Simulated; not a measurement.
# Si: Mo on a Si site, part 3 of 4

What does Mo on a Si site do to the electrons of Si (C2/m host)? The defect is relaxed in a supercell and its densities are compared with the perfect crystal's.

DFT PBE, scalar-relativistic, plane waves, PAW.

## 4. The neutral defect

input.yaml

```yaml
crystal:
  lattice:
    - [-1.0e-06, -7.691861, 0.0]
    - [6.1674, 1.922965, 6.288814]
    - [-7.661131, 1.922965, 6.288814]
  atoms:
    - { symbol: Mo, position: [0.1980088075, 0.417563729, 0.4134949197], spin: 0.99 }
    - { symbol: Si, position: [0.4682643265, 1.0034914975, 0.88109136] }
    - { symbol: Si, position: [0.721934842, 0.4927426317, 0.379520487] }
    - { symbol: Si, position: [0.9789227778, 1.011251302, 0.8850496267] }
    - { symbol: Si, position: [0.0368874231, 0.0025281203, 0.1214079616] }
    - { symbol: Si, position: [0.3010175105, 0.5669545359, 0.624669634], spin: 0.2 }
    - { symbol: Si, position: [0.5254921018, -0.0036777805, 0.1187486696] }
    - { symbol: Si, position: [0.7869050159, 0.514458461, 0.6169963282] }
    - { symbol: Si, position: [0.163850585, 0.8991729805, 0.7689536121] }
    - { symbol: Si, position: [0.6752093644, 0.9041640129, 0.7722943245] }
    - { symbol: Si, position: [0.4116167625, 0.3795834273, 0.2704688126], spin: 0.2 }
    - { symbol: Si, position: [0.906093797, 0.380558905, 0.2538302759], spin: 0.2 }
    - { symbol: Si, position: [0.0873420711, 0.6309954543, 0.7401358423] }
    - { symbol: Si, position: [0.6048835426, 0.6352150007, 0.7376345338] }
    - { symbol: Si, position: [0.3387126645, 0.1043131024, 0.2394286309] }
    - { symbol: Si, position: [0.8336893921, 0.1071488943, 0.2297690131] }
    - { symbol: Si, position: [0.0245746863, 0.2533116059, 0.7993134545] }
    - { symbol: Si, position: [0.5073107584, 0.2519320864, 0.8033683081] }
    - { symbol: Si, position: [0.2538699687, 0.6953044887, 0.337051479], spin: 0.2 }
    - { symbol: Si, position: [0.7632880921, 0.7394074836, 0.3120648929] }
    - { symbol: Si, position: [0.2383970416, 0.2777492597, 0.6523557918] }
    - { symbol: Si, position: [0.7372574986, 0.2641748142, 0.6800745133] }
    - { symbol: Si, position: [0.4740805661, 0.7479609626, 0.1943594413] }
    - { symbol: Si, position: [0.9947426243, 0.7506445169, 0.1893158585] }
    - { symbol: Si, position: [0.1484322587, 0.0206284232, 0.5620133463] }
    - { symbol: Si, position: [0.645295462, 0.0220479692, 0.5634914809] }
    - { symbol: Si, position: [0.3952826723, 0.5144518599, 0.0675079659] }
    - { symbol: Si, position: [0.8919265445, 0.5178664252, 0.0584570658] }
    - { symbol: Si, position: [0.107110929, 0.4836225659, 0.9316950964] }
    - { symbol: Si, position: [0.5996846715, 0.4875150071, 0.9291965412] }
    - { symbol: Si, position: [0.348598711, 0.9553346282, 0.4334351192] }
    - { symbol: Si, position: [0.8533719803, 0.9783613404, 0.4330544946] }
magnetization:
  spin_polarized: true
basis:
  ecutwfc: 420
  fft_grid_basis: typed
kpoints:
  mp_grid: { grid: [2, 2, 1] }
hamiltonian:
  xc: pbe
  pseudopotentials: { kind: paw }
scf:
  occupations: { method: gaussian, width: 0.05 }
output:
  forces: true
  stress: false
  eigenvalues: true
  bader: true
  write_density: true
  volumetric_format: npy
  populations: true
```

Started as:

```console
$ dft run input.yaml --threads 4 --pin off --max-ram 10240MiB --backend cpu --events-out ev --progress --plain --runs-dir out
```

Log:

```text
Warning: RAYON_NUM_THREADS=4 ignored (pool sized by the plan → 4); use --threads N
Engine: dft, x86_64-unknown-linux-gnu
Pseudopotentials: kind: paw
Pseudopotential: Mo, paw, valence charge 14, recommended cutoff 420 eV (normal), Mo.paw
Pseudopotential: Si, paw, valence charge 4, recommended cutoff 420 eV (normal), Si.paw
Functional definition: PBE
  parameter kappa = 0.804
  parameter beta = 0.06672455060314922
  exchange = pbe_x(kappa = kappa, mu = beta*pi^2/3)
  correlation = pbe_c(beta = beta)
Crystal: 32 atoms, lattice volume = 668.923 Å³
Basis set: ecut = 420 eV, 13067 PW (Γ), exchange–correlation on 108×128×144 points (8 copies of the dense FFT grid, shifted against one another)
Bands: 102, of which v1, the nominal top of the filled ones, is band 69 counted from 1 (68 counted from 0)
Symmetry: 1 space group operations
Space group: P1 (ITA 1), of the structure as read, at distance tolerance 8.7e-5 Å
Magnetic group: BNS 1.1 (UNI 1), of the structure as read, at distance tolerance 8.7e-5 Å
k-points: 4
Non-local potential: Mo, projectors of the file, l = 0: 3, l = 1: 2, l = 2: 2, l = 3: 1
Non-local potential: Si, projectors of the file, l = 0: 2, l = 1: 2, l = 2: 2
PAW form: soft (Blöchl's): semilocal exchange-correlation on the pseudo side does not see the compensation charge
PAW one-centre angular grid: Mo, 590 points (default); XC on 64 Gauss nodes
PAW one-centre angular grid: Si, 110 points (default); XC on 64 Gauss nodes
Initial density: superposition of atomic densities (chi_scale 0.1, normalization cell)
Starting moments: Σ|m| = 1.79 μB on 5 of 32 sites
Initial wavefunctions: pseudopotential atomic-orbital guess
Functional: x = pbe(κ = 0.804, μ = 0.2195149727645171), c = pbe(β = 0.06672455060314922)
SCF iter   1: F=—  HF=-24658.220318 eV  |F-HF|=—  |Δ(HF+E_count)|=         —  Δρ=2.33e-2 (↑2.33e-2 ↓2.31e-2)  dr2=1.67e1  dr2_m=5.42e-2  M=1.154 μB ∫|m|=1.223 μB  β_m=0.30  ethr=3.10e-3  ⟨swp⟩=6.5  Hψ=3875  notcnv=0  defer=42
Mixer restart at iter 1: flushing history
preconditioner: auto → Kerker (q_TF=auto, 2.097 Å⁻¹)  [metal: Δε(μ)=0.024 eV  Ē_g=7.618 eV  σ=0.050 eV  W_gap=0.27  n_scr=106 (ndim 8)  ℏωp=16.4 eV  f_vac=0.000  D(μ)=9.79/eV (n_scr^D=48)]
spin=Collinear: Kerker preconditioning applied to the charge; magnetization (m = ρ↑ − ρ↓) channel mixes plain (no charge-response kernel on spin).
SCF iter   2: F=—  HF=-24659.261463 eV  |F-HF|=—  |Δ(HF+E_count)|=    1.04e0  Δρ=1.77e-2 (↑1.72e-2 ↓1.77e-2)  dr2=9.39e0  dr2_m=4.54e-2  M=1.503 μB ∫|m|=1.556 μB  β_m=0.65  ethr=3.10e-3  ⟨swp⟩=2.5  Hψ=1006  notcnv=0  defer=107
SCF iter   3: F=—  HF=-24660.520432 eV  |F-HF|=—  |Δ(HF+E_count)|=    1.26e0  Δρ=3.07e-3 (↑3.07e-3 ↓2.92e-3)  dr2=6.40e-1  dr2_m=6.35e-3  M=2.000 μB ∫|m|=2.156 μB  β_m=0.75  ethr=3.10e-3  ⟨swp⟩=3.2  Hψ=1360  notcnv=0  defer=213
SCF iter   4: F=—  HF=-24660.466669 eV  |F-HF|=—  |Δ(HF+E_count)|=   5.38e-2  Δρ=1.20e-3 (↑1.20e-3 ↓1.19e-3)  dr2=1.28e-1  dr2_m=2.05e-4  M=2.000 μB ∫|m|=2.210 μB  β_m=0.88  ethr=4.64e-4  ⟨swp⟩=2.1  Hψ=976  notcnv=0  defer=213
SCF iter   5: F=—  HF=-24660.511449 eV  |F-HF|=—  |Δ(HF+E_count)|=   4.48e-2  Δρ=4.53e-4 (↑4.53e-4 ↓4.49e-4)  dr2=1.12e-2  dr2_m=2.81e-5  M=2.000 μB ∫|m|=2.234 μB  β_m=0.94  ethr=9.25e-5  ⟨swp⟩=2.8  Hψ=1379  notcnv=0  defer=213
SCF iter   6: F=—  HF=-24660.519069 eV  |F-HF|=—  |Δ(HF+E_count)|=   7.62e-3  Δρ=1.26e-4 (↑1.21e-4 ↓1.26e-4)  dr2=1.43e-3  dr2_m=2.91e-6  M=2.000 μB ∫|m|=2.232 μB  β_m=0.97  ethr=8.10e-6  ⟨swp⟩=2.1  Hψ=1297  notcnv=0  defer=213
SCF iter   7: F=—  HF=-24660.520147 eV  |F-HF|=—  |Δ(HF+E_count)|=   1.08e-3  Δρ=4.97e-5 (↑4.97e-5 ↓4.97e-5)  dr2=2.71e-4  dr2_m=6.73e-7  M=2.000 μB ∫|m|=2.232 μB  β_m=0.98  ethr=1.04e-6  ⟨swp⟩=2.0  Hψ=1225  notcnv=0  defer=213
SCF iter   8: F=—  HF=-24660.520239 eV  |F-HF|=—  |Δ(HF+E_count)|=   9.15e-5  Δρ=2.05e-5 (↑1.96e-5 ↓2.05e-5)  dr2=2.98e-5  dr2_m=1.57e-7  M=2.000 μB ∫|m|=2.231 μB  β_m=0.99  ethr=1.97e-7  ⟨swp⟩=2.0  Hψ=1121  notcnv=0  defer=213
SCF iter   9: F=—  HF=-24660.520271 eV  |F-HF|=—  |Δ(HF+E_count)|=   3.18e-5  Δρ=7.35e-6 (↑7.35e-6 ↓6.89e-6)  dr2=4.16e-6  dr2_m=1.49e-8  M=2.000 μB ∫|m|=2.231 μB  β_m=1.00  ethr=2.16e-8  ⟨swp⟩=2.0  Hψ=1359  notcnv=0  defer=213
SCF iter  10: F=—  HF=-24660.520273 eV  |F-HF|=—  |Δ(HF+E_count)|=   2.01e-6  Δρ=2.75e-6 (↑2.75e-6 ↓2.47e-6)  dr2=9.14e-7  dr2_m=2.30e-9  M=2.000 μB ∫|m|=2.231 μB  β_m=1.00  ethr=3.02e-9  ⟨swp⟩=2.0  Hψ=1360  notcnv=0  defer=213
SCF iter  11: F=—  HF=-24660.520273 eV  |F-HF|=—  |Δ(HF+E_count)|=   1.94e-7  Δρ=9.57e-7 (↑9.57e-7 ↓9.19e-7)  dr2=1.04e-7  dr2_m=3.44e-10  M=2.000 μB ∫|m|=2.231 μB  β_m=1.00  ethr=6.62e-10  ⟨swp⟩=2.0  Hψ=1097  notcnv=0  defer=213
SCF iter  12: F=-24660.520273 eV  HF=-24660.520273 eV  |F-HF|=4.43e-8  |Δ(HF+E_count)|=   3.92e-8  Δρ=9.07e-7 (↑9.07e-7 ↓7.73e-7)  dr2=5.62e-8  dr2_m=9.94e-11  M=2.000 μB ∫|m|=2.231 μB  ethr=7.25e-11  ⟨swp⟩=13.9  Hψ=5221  notcnv=0
SCF 1 converged in 12 iterations: F = -24660.520273 eV  dr2 = 5.62e-8
SCF converged after 12 iterations
Magnetization: 2.0000 μB (70.0000 up, 68.0000 down)
Absolute magnetization: 2.2344 μB (∫|ρ↑−ρ↓|, with the PAW one-centre terms)
Spin contamination: 0.0323 ħ² per cell (⟨S²⟩ above its minimum at these occupations)
Per-site moments (μB) at R_I (Å): [(0.9921425790569482, 0.979335842022477), (0.004401386705421208, 0.9743254164708586), (0.015539378046348518, 0.9607425564908838), (0.0050751180765939655, 0.9696859254275214), (0.0019063761120921908, 0.9696859254275214), (-0.004280608307993714, 0.9631482822015688), (0.0030770108266026186, 0.9743254164708586), (0.003064909802327882, 0.9669262599258737), (0.0033172237270169187, 0.9711544858202833), (0.003031776265105275, 0.9751394270787939), (-0.00873287979873494, 0.9944483987857476), (-0.0106764740593708, 0.978404508187641), (0.004794666419233993, 0.9646897996910536), (0.008919444635076582, 0.9631482822015688), (0.011338351256456275, 0.9755519506582544), (0.00755139155601997, 0.986475861416664), (0.0058667468785216495, 0.9560279020541629), (0.006127571259065338, 0.9590201090045782), (-0.010488667681252013, 0.9912524685983175), (0.002729541593637956, 0.9605992450970029), (0.0040201708497665965, 0.9738814213025145), (0.002224270487647575, 0.9614268532580404), (0.015467180281138913, 0.9552482031687092), (0.014824299540570714, 0.9608355286981337), (0.0017457688846210476, 0.9632770833622749), (0.0015504051280434675, 0.9629356346695056), (0.018421486293318624, 0.9552482031687092), (0.015351613996382425, 0.9603209810261525), (0.0015510071061176527, 0.9560279020541629), (0.001437910424386056, 0.9590201090045782), (0.0007410267981572961, 0.9659164902526028), (0.0008289122799568161, 0.9605992450970029)]
Free energy (F): -24660.520273 eV
Harris-Foulkes:  -24660.520273 eV  (|F-HF|=4.43e-8)
Internal energy: -24660.520272 eV  (E = F + TS)
E sigma→0 (E₀):  -24660.520273 eV
Entropy (-TS):   -0.000001 eV (-0.000 meV/atom)
Fermi energy:    6.180402 eV
--- Per-component energies (eV) ---
  E_band       = -123.402315
  E_kinetic    = 1685.613387
  E_local      = -3121.121190  (includes V_loc(G=0)·N_el)
  E_nonlocal   = 947.814727
  E_hartree    = 1128.192762
  E_xc         = -1889.217485
  E_vxc        = -1671.140045  (∫ρ·V_xc dr)
  E_paw        = -19097.327795  (= ΣΔE_a)
  E_vpaw       = -220.965820  (= ΣTr[D̂ρ^β])
  E_aug_tail   = 0.000240  (compensation charges beyond the density's cutoff)
  E_ewald      = -4314.474917
  E_smearing   = -0.000001  (= −TS)
  E_closure    = 0.000000  (closes the sum)
  Σ components = -24660.520273   (vs F -24660.520273, Δ=0.00e0)
--- Forces (eV/Å), atoms counted from 1 ---
  atom   1  Mo    -0.00782112     0.02208306     0.02659493
  atom   2  Si    -0.00250200     0.00401728    -0.00040051
  atom   3  Si     0.00061388    -0.00623069     0.01005634
  atom   4  Si    -0.00289497    -0.00085095    -0.01031232
  atom   5  Si     0.00911196    -0.00065372     0.00173234
  atom   6  Si     0.00161192    -0.00915105    -0.00413426
  atom   7  Si     0.00342859    -0.00226185    -0.01164797
  atom   8  Si     0.00087257    -0.00314446     0.00820314
  atom   9  Si    -0.00643487    -0.00527946     0.00354805
  atom  10  Si     0.00414635     0.00204118    -0.00474752
  atom  11  Si     0.00842810    -0.00329939    -0.00101558
  atom  12  Si     0.00538763    -0.00002771    -0.00481967
  atom  13  Si    -0.00076706    -0.00344405     0.00037892
  atom  14  Si    -0.00353834     0.00672712     0.00756164
  atom  15  Si    -0.00143260    -0.00418455     0.00589275
  atom  16  Si     0.00039572     0.00226468     0.00691464
  atom  17  Si    -0.00321403     0.00630135    -0.00129408
  atom  18  Si    -0.00878169    -0.00685031     0.00410109
  atom  19  Si     0.00092549    -0.00550930     0.00232484
  atom  20  Si    -0.00417566     0.00660933     0.00367875
  atom  21  Si    -0.01166562    -0.00240315    -0.00513221
  atom  22  Si     0.00222647     0.00492844    -0.00159765
  atom  23  Si     0.00184774    -0.00113793    -0.00816716
  atom  24  Si    -0.00120018     0.00020423    -0.01029293
  atom  25  Si     0.00797725     0.00367879     0.00701077
  atom  26  Si     0.00419587    -0.00640406     0.00472416
  atom  27  Si     0.00383515    -0.00429105    -0.00530325
  atom  28  Si     0.00837414     0.00073932    -0.01319451
  atom  29  Si    -0.00617061     0.00102876    -0.00110606
  atom  30  Si     0.00479473     0.00526025    -0.00525393
  atom  31  Si    -0.00247095    -0.00101312    -0.00523956
  atom  32  Si    -0.00505349     0.00023303     0.00098292
  max |Σ_I F_I| component: 5.04e-5 eV/Å
--- Band table (eV; the first three rows and the last of 8) ---
  k-point 0 ↑: bands = ["-54.7307", "-28.9950", "-28.9508", "-28.8412", "-5.8325", "-5.0039", "-4.6403", "-3.8855", "-3.7383", "-3.6759", "-3.6322", "-3.4119", "-3.3948", "-3.3266", "-3.1457", "-2.9028", "-2.8252", "-2.5218", "-1.9503", "-1.7596", "-1.4508", "-1.1215", "-0.8723", "-0.5456", "-0.4471", "-0.4163", "-0.2089", "-0.0820", "0.1617", "0.4046", "0.9389", "1.0121", "1.3057", "1.6584", "1.8433", "1.9821", "2.1088", "2.5025", "2.6447", "2.6774", "2.7561", "2.8007", "2.8590", "3.1155", "3.1735", "3.3444", "3.3861", "3.4493", "3.4930", "3.5458", "3.7375", "3.8321", "3.8868", "3.9459", "4.0391", "4.0787", "4.2144", "4.2663", "4.3569", "4.4913", "4.6186", "4.7504", "5.0394", "5.2689", "5.3183", "5.3515", "5.4840", "5.7866", "5.8682", "5.9728", "6.6339", "6.7086", "6.9920", "7.1323", "7.3055", "7.4277", "7.5376", "7.7532", "7.9163", "8.0013", "8.0398", "8.1890", "8.2758", "8.2942", "8.4430", "8.5952", "8.7433", "8.8059", "8.9369", "9.0645", "9.1145", "9.2233", "9.2485", "9.2868", "9.3630", "9.4037", "9.4681", "9.5296", "9.6700", "9.7146", "9.7931", "9.9330"]
  k-point 1 ↑: bands = ["-54.7307", "-28.9950", "-28.9508", "-28.8412", "-5.4876", "-5.4323", "-4.5983", "-4.3405", "-3.7275", "-3.7066", "-3.6719", "-3.6060", "-3.3917", "-3.1273", "-2.9186", "-2.5358", "-2.4221", "-2.3064", "-2.0919", "-1.7027", "-1.4610", "-0.8004", "-0.7085", "-0.6212", "-0.5510", "-0.3910", "-0.2698", "-0.1687", "-0.0557", "0.0568", "0.1458", "0.9236", "1.1278", "1.1676", "1.6117", "2.0377", "2.2275", "2.3146", "2.4798", "2.6397", "2.9447", "2.9599", "3.0190", "3.2380", "3.2912", "3.3241", "3.4728", "3.5939", "3.6498", "3.8399", "3.8872", "4.0799", "4.1742", "4.2455", "4.3038", "4.3508", "4.4387", "4.5298", "4.6351", "4.6756", "4.7425", "4.7988", "5.0632", "5.1452", "5.1637", "5.2008", "5.2233", "5.4225", "5.6626", "5.8318", "6.5501", "6.6319", "7.0000", "7.1335", "7.1937", "7.3610", "7.4245", "7.6527", "7.7994", "7.8384", "8.0029", "8.0592", "8.2115", "8.2588", "8.3530", "8.4110", "8.5864", "8.6495", "8.8229", "8.9321", "8.9993", "9.0799", "9.1471", "9.2162", "9.2393", "9.3756", "9.4489", "9.5975", "9.8134", "9.9466", "10.1579", "10.1650"]
  k-point 2 ↑: bands = ["-54.7307", "-28.9950", "-28.9508", "-28.8412", "-5.3017", "-5.1943", "-4.6560", "-4.4969", "-4.2005", "-4.0429", "-3.3973", "-3.3476", "-3.2367", "-3.1854", "-3.0702", "-2.8842", "-2.7528", "-2.5079", "-2.1725", "-1.8970", "-1.3998", "-1.2821", "-0.6376", "-0.5543", "-0.5169", "0.0377", "0.4424", "0.6252", "0.9594", "1.0868", "1.2915", "1.4574", "1.4688", "1.6125", "1.6625", "2.0356", "2.1442", "2.2315", "2.3076", "2.3843", "2.4966", "2.6659", "2.7178", "2.7925", "2.9622", "3.0641", "3.0892", "3.1180", "3.2962", "3.3157", "3.3486", "3.4619", "3.5131", "3.6574", "3.8334", "3.8646", "3.9433", "4.0994", "4.2294", "4.3080", "4.4788", "4.5413", "4.6302", "4.7492", "4.9165", "4.9461", "5.1521", "5.3374", "5.4786", "5.9398", "6.5307", "6.8598", "7.1226", "7.7105", "7.7408", "8.1215", "8.2918", "8.4051", "8.4520", "8.4799", "8.6501", "8.7044", "8.7664", "8.7928", "9.0025", "9.0104", "9.2205", "9.2428", "9.2811", "9.3514", "9.4506", "9.5524", "9.6283", "9.7380", "9.7978", "9.8854", "9.9425", "10.1001", "10.1713", "10.2816", "10.2955", "10.4226"]
  k-point 3 ↓: bands = ["-53.9038", "-28.1116", "-27.9776", "-27.9297", "-5.0983", "-5.0551", "-4.7199", "-4.6104", "-4.2192", "-4.1913", "-3.9091", "-3.7239", "-3.3218", "-3.1364", "-2.9200", "-2.6379", "-2.2378", "-2.0305", "-1.6562", "-1.4654", "-1.3465", "-1.0918", "-0.6989", "-0.6273", "-0.5393", "-0.2632", "-0.1849", "0.3319", "0.9527", "1.0054", "1.2022", "1.2074", "1.3597", "1.4352", "1.5075", "1.8043", "1.9959", "2.1488", "2.2451", "2.3257", "2.5662", "2.7249", "2.7594", "2.8532", "2.9065", "2.9754", "3.0900", "3.2015", "3.2776", "3.5923", "3.7097", "3.8562", "4.0218", "4.1179", "4.1646", "4.2457", "4.3628", "4.4021", "4.4428", "4.6265", "4.6981", "4.7260", "4.8450", "4.9241", "5.0092", "5.0389", "5.1885", "5.3345", "6.3300", "6.8440", "7.0869", "7.0936", "7.3433", "7.5906", "7.8283", "8.0802", "8.1345", "8.2758", "8.4160", "8.4937", "8.6243", "8.6411", "8.6973", "8.7831", "8.9194", "8.9636", "9.0745", "9.1848", "9.3021", "9.3714", "9.4596", "9.5019", "9.5833", "9.6694", "9.7056", "9.8440", "9.9241", "10.0219", "10.1199", "10.2054", "10.2218", "10.4132"]
--- Löwdin populations: 32 sites ---
  site symbol       q [e]    m [muB]
     0     Mo     13.8090     1.6367
     1     Si      3.9608     0.0121
     2     Si      3.9446     0.0413
     3     Si      3.9703     0.0106
     4     Si      3.9610     0.0029
     5     Si      3.8851     0.0022
     6     Si      3.9460     0.0057
     7     Si      3.9533     0.0070
     8     Si      3.9474     0.0081
     9     Si      3.9414     0.0054
    10     Si      3.9877    -0.0411
    11     Si      4.0156    -0.0410
    12     Si      3.9535     0.0121
    13     Si      3.9558     0.0189
    14     Si      3.9739     0.0271
    15     Si      3.9725     0.0187
    16     Si      3.9503     0.0114
    17     Si      3.9493     0.0120
    18     Si      3.9986    -0.0366
    19     Si      3.9723     0.0048
    20     Si      4.0978     0.0280
    21     Si      3.9777     0.0065
    22     Si      3.9625     0.0455
    23     Si      3.9643     0.0391
    24     Si      3.9328     0.0024
    25     Si      3.9564     0.0037
    26     Si      3.9542     0.0500
    27     Si      3.9579     0.0409
    28     Si      3.9418     0.0004
    29     Si      3.9546     0.0020
    30     Si      3.9642     0.0061
    31     Si      3.9599     0.0012
  spilling = 0.009619 (of n_electrons = 138.000000)
--- Bader charges: 32 sites ---
  site symbol  charge [e]  shift [e]    m [muB]
     0     Mo      0.2358     0.0004     1.5103
     1     Si      0.0140     0.0010     0.0117
     2     Si     -0.0040     0.0009     0.0315
     3     Si      0.0053     0.0018     0.0109
     4     Si      0.0223     0.0024     0.0077
     5     Si     -0.0447     0.0118     0.0209
     6     Si      0.0084     0.0001     0.0105
     7     Si      0.0303     0.0013     0.0088
     8     Si      0.0197     0.0006     0.0078
     9     Si      0.0231     0.0003     0.0075
    10     Si      0.0326     0.0029     0.0250
    11     Si     -0.0342     0.0018     0.0140
    12     Si      0.0244     0.0022     0.0109
    13     Si      0.0151     0.0021     0.0204
    14     Si     -0.0236     0.0005     0.0228
    15     Si     -0.0358     0.0020     0.0160
    16     Si     -0.0162     0.0020     0.0131
    17     Si     -0.0222     0.0025     0.0135
    18     Si      0.0297     0.0042     0.0089
    19     Si     -0.0540     0.0027     0.0090
    20     Si     -0.1939     0.0018     0.0370
    21     Si     -0.0482     0.0021     0.0066
    22     Si     -0.0271     0.0001     0.0361
    23     Si     -0.0321     0.0011     0.0334
    24     Si     -0.0007     0.0037     0.0063
    25     Si     -0.0058     0.0015     0.0038
    26     Si      0.0308     0.0042     0.0406
    27     Si      0.0046     0.0001     0.0332
    28     Si      0.0118     0.0018     0.0058
    29     Si      0.0097     0.0002     0.0084
    30     Si      0.0271     0.0054     0.0041
    31     Si     -0.0022     0.0004     0.0035
  estimated error of the sums over rays = 6.0e-4 e
```

Run time: 95 s. Hardware: 4 threads of Intel Xeon 6975P-C (Granite Rapids), shared host; peak memory 2 GiB.

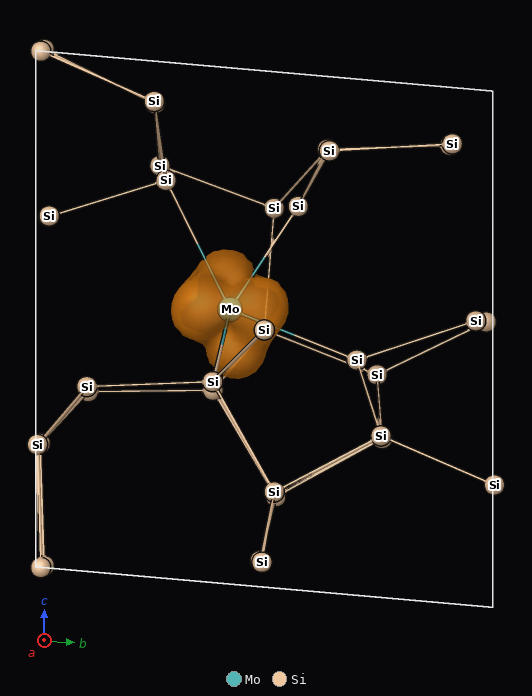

Spin density (up less down): orange surfaces at +0.08 (nothing reaches −0.08) e/Å³, in the supercell (defect at the centre) seen along the a axis.

How large is the moment, and where does it sit?

The supercell carries 2.0 μB. The unpaired spin is localised: about 80 % lies on the atoms within 3.2 Å of the site, which are 15 % of all atoms; mostly on the Mo atom at the site (70 %).

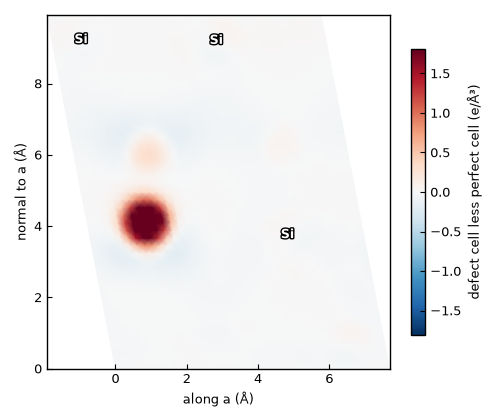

Density of the defect cell less that of the perfect one in a lattice plane of the grid's cell (edges 7.69 and 10.10 Å, at 0.484 of the third edge), which holds Si; moved atoms show as pairs of gain and loss.

(Continued in part 4 of 4.)
